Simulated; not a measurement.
# Ti9H (slab): what the fields show

The calculation's input:

```
crystal:
  lattice:
    - [4.5793473381, 0.0, 0.0]
    - [-2.289673669, 4.8731803173, 0.0]
    - [0.0, 0.0, 20.8008028311]
  atoms:
    - { symbol: Ti, position: [0.5259511637, 0.0519023274, 0.19230027] }
    - { symbol: Ti, position: [0.8311413964, 0.6622827928, 0.2107665519] }
    - { symbol: Ti, position: [0.1363316291, 0.2726632583, 0.229232834] }
    - { symbol: Ti, position: [0.3570925601, 0.7141851202, 0.3030979621] }
    - { symbol: Ti, position: [0.6640847992, 0.3281368264, 0.3193552711] }
    - { symbol: Ti, position: [0.9697449144, 0.9393324533, 0.3378269322] }
    - { symbol: Ti, position: [0.1905287611, 0.3816414126, 0.4115069858] }
    - { symbol: Ti, position: [0.5011079414, 0.0025593214, 0.4254608482] }
    - { symbol: Ti, position: [0.8026484359, 0.605537828, 0.4471367238] }
    - { symbol: H, position: [1.0526484359, 0.855537828, 0.5034366948] }
basis:
  ecutwfc: 420
kpoints:
  mp_grid: { grid: [7, 6, 1] }
hamiltonian:
  xc: pbe
  pseudopotentials: { kind: paw, paw: { folder: soft_1 } }
scf:
  occupations: { method: gaussian, width: 0.1 }
output:
  forces: true
  eigenvalues: true
  write_density: true
  write_potential: true
  elf: true
  volumetric_format: npy
relax:
  adjacent_minimum: "off"
  f_tol: 0.025
  max_steps: 16
  constraints: [{ sites: [0, 1, 2, 3, 4, 5, 6, 7, 8] }, { sites: [9], fix: xy }]
efield:
  axis: 3
  dipole_correction: true
  ramp_width: 0.04
```

Launched as:

```sh
dft run input.yaml --threads 4 --pin off --max-ram 12288MiB --backend cpu --events-out ev --progress --plain --runs-dir out
```

A point of a scan over the structure, not its minimum; not relaxed (largest force 1.2 eV/Å); computed without spin polarisation; PAW files of the earlier set (soft_1).

Computed with DFT PBE, scalar-relativistic, plane waves, PAW.

Core electrons are frozen (PAW), and the valence fields are smoothed inside the atomic spheres.

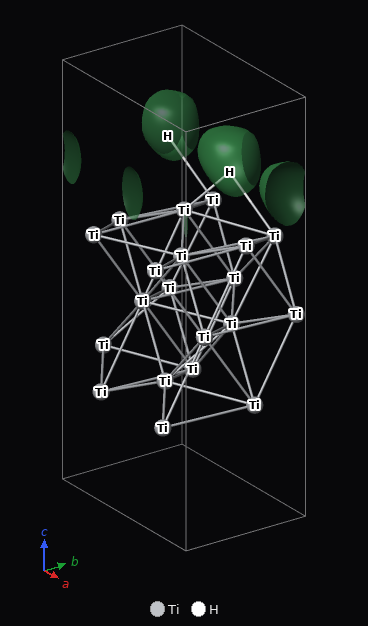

Figure 1. Isosurface of the ELF at 0.8 (green), seen slightly off an axis. Only the valence region is drawn (cores and ρ < 0.01 e/Å³ removed). Sticks mark near contacts.

**What do the ELF domains correspond to?**

At this value the surface marks out one region around a hydrogen nucleus, counted in one cell of 10 atoms. Counts are for one cell; the picture repeats the cell along the surface.


Ti–H (1.78 Å): the ELF climbs to about 1 towards the hydrogen. Ti–Ti (2.64 Å): the ELF is about 0.10 at the midpoint (no shared electron pair shows on this line).

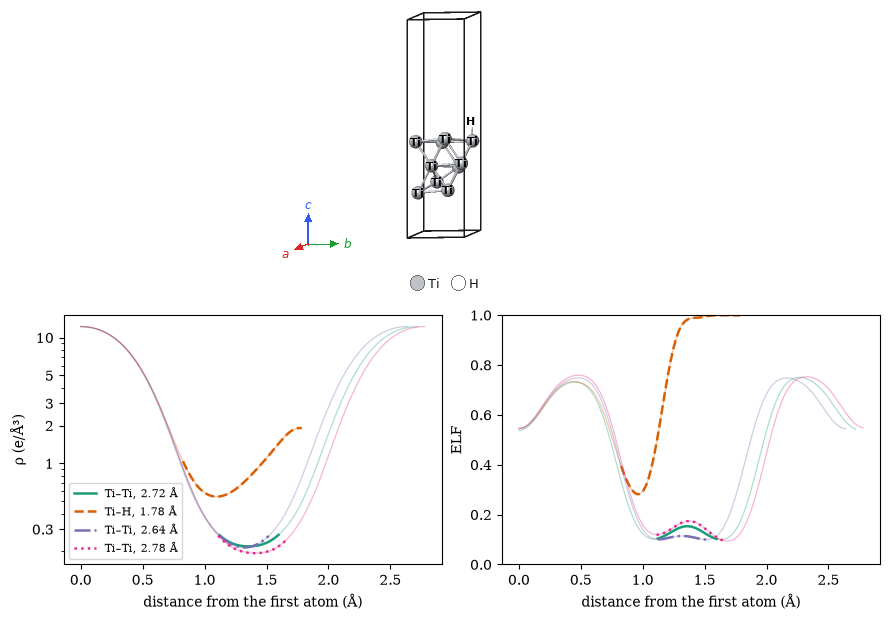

Figure 2. Valence charge density (pseudo) and electron localisation function along straight lines between neighbouring atoms. Thin, pale parts lie inside the atomic spheres. The structure is drawn too.

**What can be read from the curves?**

Ti–Ti (2.72 Å): ρ at the midpoint is about 0.22 e/Å³; the ELF is about 0.15 at the midpoint; no shared electron pair shows on this line.
Ti–H (1.78 Å): ρ at the midpoint is about 0.78 e/Å³; the ELF climbs to about 1 towards the hydrogen.
Ti–Ti (2.64 Å): ρ is about 0.21 e/Å³ halfway; the ELF is about 0.10 at the midpoint (no shared electron pair shows on this line).
Ti–Ti (2.78 Å): ρ at the midpoint is about 0.19 e/Å³; the ELF is about 0.15 at the midpoint (no shared electron pair shows on this line).

**Does the calculation give a band gap?**

It is metallic or semimetallic at this level of theory: no gap opens.

Time and hardware: the PBE relaxation behind this (10 atoms in its input) took 63 s of wall time on 4 threads of Arm Neoverse V1, with a peak memory of 1.2 GiB. The host was shared, and the program was a development build.
